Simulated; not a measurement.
# Single-point calculation, with input and output: CH$_{6}$AlN

- system: CH$_{6}$AlN
- method: RKS PBE0-D4/def2-TZVPP

The geometry comes from this level: PBE0-D4/def2-TZVP.

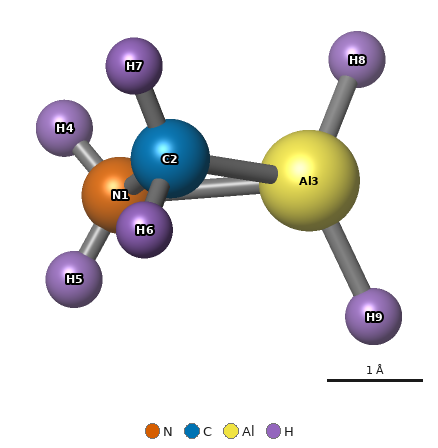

Figure 1. The structure as given in the input (ball-and-stick view, seen at a tilt; atoms are numbered from 1 in the order of the input). Sticks mark near contacts.

## Input file
```yaml
crystal:
  periodic: [false, false, false]
  atoms:
    - {symbol: N, position_ang: [-0.728506, 0.266130, -0.477100]}
    - {symbol: C, position_ang: [0.781787, 0.452334, -0.390641]}
    - {symbol: Al, position_ang: [0.149854, -0.794583, 0.971968]}
    - {symbol: H, position_ang: [-1.040521, -0.142460, -1.346752]}
    - {symbol: H, position_ang: [-1.254686, 1.110317, -0.300809]}
    - {symbol: H, position_ang: [1.025848, 1.490873, -0.182074]}
    - {symbol: H, position_ang: [1.257861, 0.130959, -1.313474]}
    - {symbol: H, position_ang: [0.130777, -2.343952, 0.620939]}
    - {symbol: H, position_ang: [-0.233913, -0.215817, 2.400843]}
basis:
  gaussian: {orbitals: def2-TZVPP}
hamiltonian: {xc: pbe0, dispersion: d4}
output: {orbitals: {seedname: orbitals}}
```

Hardware: 2 threads of INTEL XEON PLATINUM @ 2.30GHz, 23 GiB of memory available, shared host.

Run as:
```bash
dft run in.yaml --threads 2 --pin off --events-out ev --progress --plain --max-ram 4352MiB
```

## The program's output
```
Functional definition: PBE0
  name "PBE0"
  cite "Adamo & Barone, J. Chem. Phys. 110, 6158 (1999) doi:10.1063/1.478522"
  cite "Perdew, Burke & Ernzerhof, Phys. Rev. Lett. 77, 3865 (1996) doi:10.1103/PhysRevLett.77.3865"
  parent pbe
  parameter a = 0.25
  parameter kappa = 0.804
  parameter beta = 0.06672455060314922
  exchange = (1 - a)*pbe_x(kappa = kappa, mu = beta*pi^2/3) + a*exact_x
  correlation = pbe_c(beta = beta)
989 factors; their error is unknown
mean field evaluation 1: about -9209.2865 eV, gradient 5.7e1 eV
mean field evaluation 2: about -9201.2891 eV, gradient 7.9e1 eV
mean field evaluation 4: about -9216.3144 eV, gradient 2.9e0 eV
mean field evaluation 8: about -9216.3394 eV, gradient 3.4e-2 eV
mean field -9216.33944644 eV, -338.6942275975 hartree, gradient 4.9e-5 eV, S^2 0.000000; 0 other end points of the search recorded, 0 dependent functions left out
reference -9216.33947993 eV, -338.6942288281 hartree; 16, 16 occupied and 172, 172 virtual orbitals, 989 factors
Total energy: -9216.45267790 eV, -338.6983887768 hartree
```

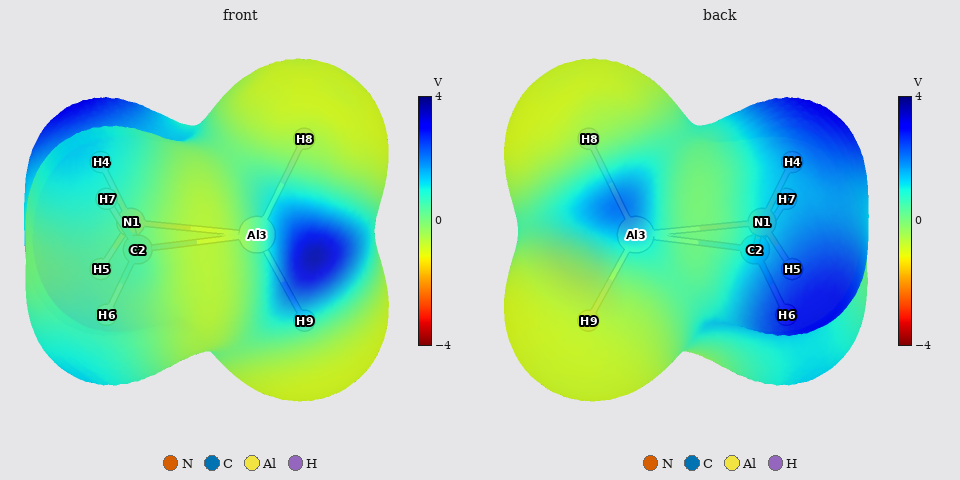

Figure 2. The electrostatic potential painted on the density surface at 0.004 e/bohr³, seen at a tilt and from behind; the colour scale runs from red (negative) to blue (positive).

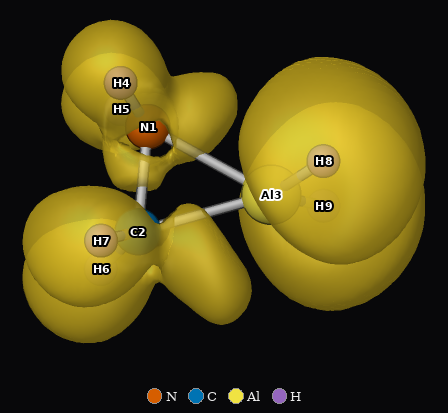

Figure 3. Isosurface of the electron localisation function at 0.75 (yellow), seen from the side. Core shells and regions of very low density are left out. Values along some short contacts: C–N (1.52 Å): the ELF peaks at about 0.95 between the atoms (a covalent bond). C–Al (1.95 Å): the ELF peaks at about 0.90 in the valence shell of C, 0.7 Å from its nucleus, and is about 0.75 at the midpoint.

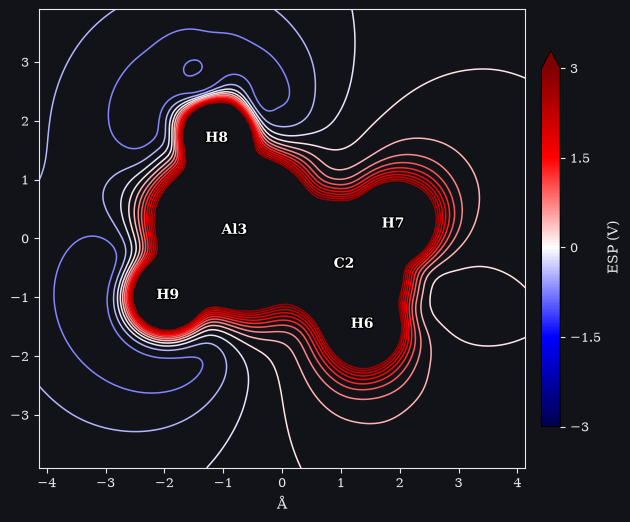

Figure 4. Molecular electrostatic potential on the plane of atoms C2, Al3 and H8.

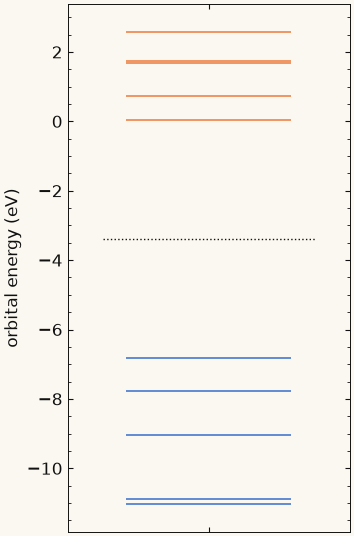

Figure 5. Orbital energies near the frontier; the dotted line parts filled from empty levels, and levels within 0.02 eV of each other stand side by side. Highest filled −6.82 eV, lowest empty 0.04 eV, 6.86 eV apart.

## Key numbers

```json
{"quantity": "outcome", "value": "converged"}
{"quantity": "total energy", "value": "−9216.4527 eV"}
{"quantity": "mean-field energy", "value": "−9216.3395 eV"}
{"quantity": "dispersion energy", "value": "−0.1132 eV"}
{"quantity": "SCF solution under orbital rotations", "value": "stable"}
{"quantity": "HOMO", "value": "−6.82 eV"}
{"quantity": "LUMO", "value": "0.04 eV"}
{"quantity": "wall time", "value": "1.3 s (CPU time 2.4 s)"}
{"quantity": "peak memory", "value": "0.39 GiB"}
```

Hardware: 2 threads of Intel Xeon Platinum 8581C. The machine was shared with other jobs. The program was a development build.
